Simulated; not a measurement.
## Single-point calculation, with input and output: Hf2N

Hf2N (6 atoms in the cell), computed with DFT, r2SCAN, plane waves, PAW, no spin polarisation.

The structure derives from a Materials Project entry. Figures and captions count atoms from 1; the log counts them from 0 in places.

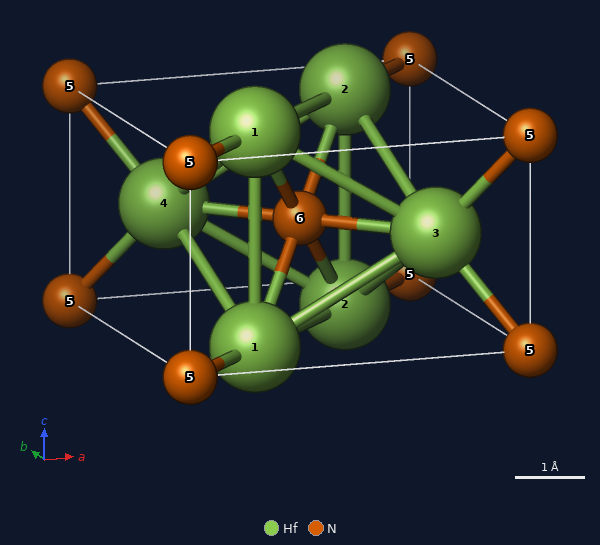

*The input geometry (ball-and-stick view of the cell of the calculation, seen slightly off an axis; atoms are numbered from 1 in the order of the input).*

Near neighbours in the crystal (not all of them lie inside the picture): Hf has 11 Hf at 3.05 to 3.22 Å and 3 N at 2.20 to 2.22 Å; N has 6 Hf at 2.20 to 2.22 Å.

**Input**
```yaml
crystal:
  lattice:
    - [5.2691924528, 0.0, 0.0]
    - [0.0, 5.2691924528, 0.0]
    - [0.0, 0.0, 3.2197482789]
  atoms:
    - { symbol: Hf, position: [0.2950705585, 0.2950705585, 0.0] }
    - { symbol: Hf, position: [0.7049294415, 0.7049294415, 0.0] }
    - { symbol: Hf, position: [0.7950705585, 0.2049294415, 0.5] }
    - { symbol: Hf, position: [0.2049294415, 0.7950705585, 0.5] }
    - { symbol: "N", position: [0.0, 0.0, 0.0] }
    - { symbol: "N", position: [0.5, 0.5, 0.5] }
basis:
  ecutwfc: 500
kpoints:
  mp_grid: { grid: [8, 8, 12] }
hamiltonian:
  xc: r2scan
scf:
  occupations: { method: gaussian, width: 0.1 }
  convergence: { dr2_threshold: 1.0e-05 }
output:
  forces: true
  eigenvalues: true
  stress: true
```

Machine: 1 thread of Intel Xeon (Sapphire Rapids), 32 GiB of memory available, shared host.

Launched with:
```bash
dft run input.yaml --threads 1 --pin off --max-ram 2560MiB --backend cpu --events-out ev --progress --plain --runs-dir out
```

**Output**
```
Warning: scf.convergence.dr2_threshold = 1e-5 eV is looser than this run's default, which is 1e-7 eV or tighter. The error in the forces grows as the threshold's square root, so leave the key out unless less accurate forces are enough
Warning: output.stress: scf.convergence.dr2_threshold = 1e-5 eV is looser than the 6e-10 eV advised for a printed stress (1e-10 eV for each atom of the cell: 6). What an SCF threshold leaves in a stress goes as its square root, and in the free energy as the threshold itself, and one threshold admits the most on a small cell: of the crystals measured, under no hybrid functional and no lock of the moments, on runs that ended without the residual-converged pass, on stresses that held no estimate of that error, the worst erred by over 100 MPa in a component at 1e-7 eV an atom and by under 5 at 1e-10. Set scf.convergence.dr2_threshold to 6e-10 eV or tighter. The threshold is an SCF's pass mark: one that does not reach it within its budget of iterations ends unconverged, or closes short of it on a stop that the run arms, and scf.convergence.dr2_threshold's page says what that costs each kind of run
Engine: dft, x86_64-unknown-linux-gnu
Pseudopotentials: kind: paw
Pseudopotential: Hf, paw, valence charge 26, recommended cutoff 500 eV (meta_gga), Hf.paw
Pseudopotential: N, paw, valence charge 5, recommended cutoff 500 eV (meta_gga), N.paw
Functional definition: r2SCAN
  parameter k0 = 0.174
  parameter k1 = 0.065
  parameter a1 = 4.9479
  exchange = r2scan_x(k0 = k0, k1 = k1, a1 = a1)
  correlation = r2scan_c
Crystal: 6 atoms, lattice volume = 89.394 Å³
Basis set: ecut = 500 eV, 2271 PW (Γ), exchange–correlation on 160×160×96 points (64 copies of the dense FFT grid, shifted against one another)
Bands: 69, of which v1, the nominal top of the filled ones, is band 57 counted from 1 (56 counted from 0)
Symmetry: 16 space group operations
Space group: P42/mnm (ITA 136), of the structure as read, at distance tolerance 4.5e-5 Å
k-points: 105 of 768
Non-local potential: Hf, projectors of the file, l = 0: 3, l = 1: 2, l = 2: 2, l = 3: 3
Non-local potential: N, projectors of the file, l = 0: 2, l = 1: 2, l = 2: 1
PAW form: soft (Blöchl's): semilocal exchange-correlation on the pseudo side does not see the compensation charge
PAW frozen core: Hf, regenerated for the run's functional (the file was generated under x = pbe(κ = 0.804, μ = 0.2195149727645171), c = pbe(β = 0.06672455060314922))
PAW frozen core: N, regenerated for the run's functional (the file was generated under x = pbe(κ = 0.804, μ = 0.2195149727645171), c = pbe(β = 0.06672455060314922))
PAW one-centre angular grid: Hf, 974 points (default); XC on 160 Gauss nodes
PAW one-centre angular grid: N, 302 points (default); XC on 160 Gauss nodes
Initial density: superposition of atomic densities (neutral atoms: chi_scale 0, normalization atom), corrected by the library's trained network
Initial wavefunctions: pseudopotential atomic-orbital guess
Functional: x = r2scan, c = r2scan; τ floored in thin density (d = 2e-4 eV/Å³)
SCF iter   1: F=—  HF=-63709.768999 eV  |F-HF|=—  |Δ(HF+E_count)|=         —  Δρ=1.36e-2  dr2=1.36e-1  dr2_τ=3.52e-1  ethr=1.77e-3  ⟨swp⟩=4.6  Hψ=21237  notcnv=0  defer=134
preconditioner: auto → Kerker (q_TF=auto, 2.841 Å⁻¹)  [metal: Δε(μ)=0.008 eV  Ē_g=18.851 eV  σ=0.100 eV  W_gap=0.04  n_scr=38 (ndim 8)  ℏωp=40.4 eV  f_vac=0.000  D(μ)=2.38/eV (n_scr^D=10)]
SCF iter   2: F=—  HF=-63709.911935 eV  |F-HF|=—  |Δ(HF+E_count)|=   1.43e-1  Δρ=7.86e-3  dr2=5.48e-2  dr2_τ=3.94e-3  ethr=1.20e-4  ⟨swp⟩=2.0  Hψ=15107  notcnv=0  defer=538
SCF iter   3: F=—  HF=-63709.909435 eV  |F-HF|=—  |Δ(HF+E_count)|=   2.50e-3  Δρ=5.26e-3  dr2=1.80e-2  dr2_τ=1.26e-3  ethr=4.81e-5  ⟨swp⟩=2.0  Hψ=10706  notcnv=0  defer=538
SCF iter   4: F=—  HF=-63709.913304 eV  |F-HF|=—  |Δ(HF+E_count)|=   3.87e-3  Δρ=2.65e-3  dr2=5.81e-3  dr2_τ=2.40e-4  ethr=1.58e-5  ⟨swp⟩=1.7  Hψ=6929  notcnv=0  defer=538
SCF iter   5: F=—  HF=-63709.914109 eV  |F-HF|=—  |Δ(HF+E_count)|=   8.05e-4  Δρ=5.86e-4  dr2=2.51e-4  dr2_τ=1.19e-5  ethr=5.10e-6  ⟨swp⟩=2.0  Hψ=11019  notcnv=0  defer=538
SCF iter   6: F=—  HF=-63709.914230 eV  |F-HF|=—  |Δ(HF+E_count)|=   1.22e-4  Δρ=2.04e-4  dr2=3.96e-5  dr2_τ=1.75e-6  ethr=2.20e-7  ⟨swp⟩=2.5  Hψ=10831  notcnv=0  defer=538
SCF iter   7: F=-63709.914228 eV  HF=-63709.914229 eV  |F-HF|=3.65e-7  |Δ(HF+E_count)|=   1.75e-6  Δρ=2.10e-5  dr2=7.36e-7  dr2_τ=9.72e-8  ethr=8.77e-9  ⟨swp⟩=8.8  Hψ=32346  notcnv=0
SCF 1 converged in 7 iterations: F = -63709.914228 eV  dr2 = 7.36e-7
  greatest PAW one-centre occupation: 0.998 electrons in one spin orbital (limit 2), on the Hf atom at site 1 (counted from 0), in its partial waves of l = 3
```

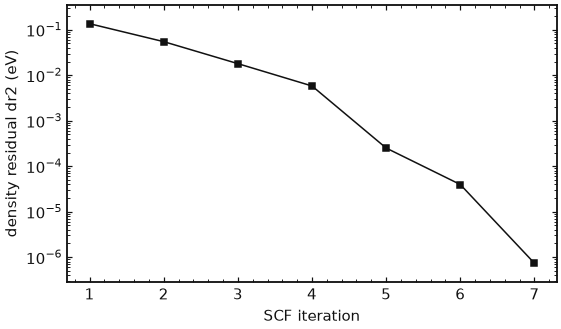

*Convergence of the self-consistent field: density residual dr2 against the SCF iteration.*

The residual falls at every step.

```
SCF converged after 7 iterations
Free energy (F): -63709.914228 eV
Harris-Foulkes:  -63709.914229 eV  (|F-HF|=3.65e-7)
Internal energy: -63709.902553 eV  (E = F + TS)
E sigma→0 (E₀):  -63709.908391 eV
Entropy (-TS):   -0.011675 eV (-1.946 meV/atom)
Fermi energy:    21.633988 eV
--- Per-component energies (eV) ---
  E_band       = 390.470265
  E_kinetic    = 1970.245926
  E_local      = -19701.802498  (includes V_loc(G=0)·N_el)
  E_nonlocal   = -4902.902116
  E_hartree    = 9332.081416
  E_xc         = -1257.723088
  E_vxc        = -1349.216652  (∫ρ·V_xc dr)
  E_paw        = -28067.901309  (= ΣΔE_a)
  E_vpaw       = 5642.455971  (= ΣTr[D̂ρ^β])
  E_aug_tail   = 0.000034  (compensation charges beyond the density's cutoff)
  E_vtau       = 67.498613  (kinetic-family band-sum trace: ∫τ·v_τ [+ j·A + Jᵃ·Aᵃ] dr)
  E_ewald      = -21083.127875
  E_core_change = 1.226958  (= ΣΔE_core)
  E_smearing   = -0.011675  (= −TS)
  E_closure    = 0.000000  (closes the sum)
  Σ components = -63709.914228   (vs F -63709.914228, Δ=0.00e0)
--- Forces (eV/Å), atoms counted from 1 ---
  atom   1  Hf     0.00018163     0.00018163     0.00000000
  atom   2  Hf    -0.00018163    -0.00018163     0.00000000
  atom   3  Hf     0.00018163    -0.00018163     0.00000000
  atom   4  Hf    -0.00018163     0.00018163     0.00000000
  atom   5  N      0.00000000     0.00000000     0.00000000
  atom   6  N      0.00000000    -0.00000000     0.00000000
  max |Σ_I F_I| component: 2.08e-17 eV/Å
--- Stress (GPa, compression-positive) ---
        6.579693       0.000000       0.000000
        0.000000       6.579693       0.000000
        0.000000       0.000000       6.582166
  P = ⅓ Tr σ = 6.5805 GPa (65.805 kbar)
--- Band table (eV; the first three rows and the last of 105) ---
  k-point 0: bands = ["-41.8609", "-41.7850", "-41.7850", "-41.7509", "-10.7758", "-10.2445", "-10.1581", "-10.1581", "-9.9087", "-9.7289", "-9.6494", "-9.6494", "-9.5243", "-9.5243", "-9.5148", "-9.4903", "4.1986", "6.0695", "9.7189", "9.7293", "9.7293", "9.7540", "9.7691", "9.7795", "9.7795", "9.7829", "9.7829", "9.7850", "9.7875", "9.7908", "9.7908", "9.7923", "9.7930", "9.8103", "9.8132", "9.8132", "9.8224", "9.8236", "9.8236", "9.8254", "9.8262", "9.8511", "9.8522", "9.8621", "9.8621", "9.8860", "14.4542", "14.4542", "15.6838", "16.4402", "16.7793", "16.7793", "17.8491", "19.3128", "21.2721", "22.6218", "22.7822", "22.7947", "22.7947", "23.4918", "23.6258", "23.6258", "24.7285", "24.9475", "25.1055", "25.1055", "28.1491", "28.1491", "28.7145"]
  k-point 1: bands = ["-41.8577", "-41.7837", "-41.7837", "-41.7515", "-10.7561", "-10.2294", "-10.1447", "-10.1447", "-9.9316", "-9.7421", "-9.6807", "-9.6807", "-9.5555", "-9.5304", "-9.5304", "-9.5007", "4.2578", "6.0579", "9.7222", "9.7330", "9.7330", "9.7569", "9.7680", "9.7734", "9.7734", "9.7828", "9.7828", "9.7840", "9.7875", "9.7910", "9.7940", "9.7969", "9.7969", "9.8110", "9.8110", "9.8140", "9.8206", "9.8254", "9.8254", "9.8261", "9.8293", "9.8481", "9.8513", "9.8592", "9.8592", "9.8832", "14.5835", "14.5835", "15.4409", "16.7280", "16.7835", "16.7835", "17.7070", "19.4424", "21.1834", "22.1755", "22.1755", "22.3232", "22.9861", "23.6831", "24.1792", "24.1792", "24.8469", "25.0492", "25.0492", "25.1961", "28.2441", "28.2441", "28.4581"]
  k-point 2: bands = ["-41.8488", "-41.7803", "-41.7803", "-41.7535", "-10.6998", "-10.1858", "-10.1059", "-10.1059", "-9.9911", "-9.7872", "-9.7632", "-9.7632", "-9.6612", "-9.5513", "-9.5513", "-9.5317", "4.4212", "6.0172", "9.7318", "9.7433", "9.7433", "9.7633", "9.7633", "9.7650", "9.7666", "9.7785", "9.7847", "9.7847", "9.7863", "9.7933", "9.7989", "9.8022", "9.8022", "9.8093", "9.8093", "9.8155", "9.8171", "9.8280", "9.8285", "9.8285", "9.8327", "9.8482", "9.8488", "9.8517", "9.8517", "9.8748", "14.9357", "14.9357", "15.0821", "16.7894", "16.7894", "17.2586", "17.3354", "19.7858", "20.9530", "21.3605", "21.3605", "21.8203", "23.2889", "24.2212", "24.8140", "24.8140", "24.9072", "24.9072", "25.0817", "25.9078", "28.0291", "28.4151", "28.4851"]
  k-point 104: bands = ["-41.7848", "-41.7848", "-41.7679", "-41.7679", "-10.5907", "-10.5907", "-10.3329", "-10.3329", "-9.7903", "-9.7903", "-9.7589", "-9.7589", "-9.7465", "-9.7465", "-9.6086", "-9.6086", "5.3267", "5.3267", "9.7580", "9.7580", "9.7782", "9.7782", "9.7806", "9.7806", "9.7850", "9.7850", "9.7856", "9.7856", "9.7865", "9.7865", "9.7978", "9.7978", "9.8113", "9.8113", "9.8128", "9.8128", "9.8203", "9.8203", "9.8274", "9.8274", "9.8298", "9.8298", "9.8308", "9.8308", "9.8594", "9.8594", "15.5338", "15.5338", "15.8499", "15.8499", "16.3529", "16.3529", "19.7029", "19.7029", "20.8040", "20.8040", "20.9164", "20.9164", "22.9955", "22.9955", "24.6671", "24.6671", "26.6318", "26.6318", "27.7104", "27.7104", "28.3306", "28.3306", "28.8175"]
```

**Summary**

```tsv
quantity	value
outcome	converged
space group (tolerance 0.01 Å)	P4₂/mnm (136)
electrons treated	114
free energy	−63709.9142 eV
Fermi energy	21.634 eV
gap on the k-point mesh	none (metallic)
pressure	6.58 GPa
largest force (length of the vector)	under 0.001 eV/Å
wall time	47 s
peak memory	0.94 GiB
```

**Remarks**

Settings chosen away from the usual ones: scf.convergence.dr2_threshold set to 1e-05. These settings are looser than, or depart from, a standard set-up, so the numbers are not reference values for this system. Warnings of the run: the SCF threshold is loose for the printed forces; the SCF threshold is looser than advised for the printed stress. Spin–orbit coupling is left out, which matters for Hf.
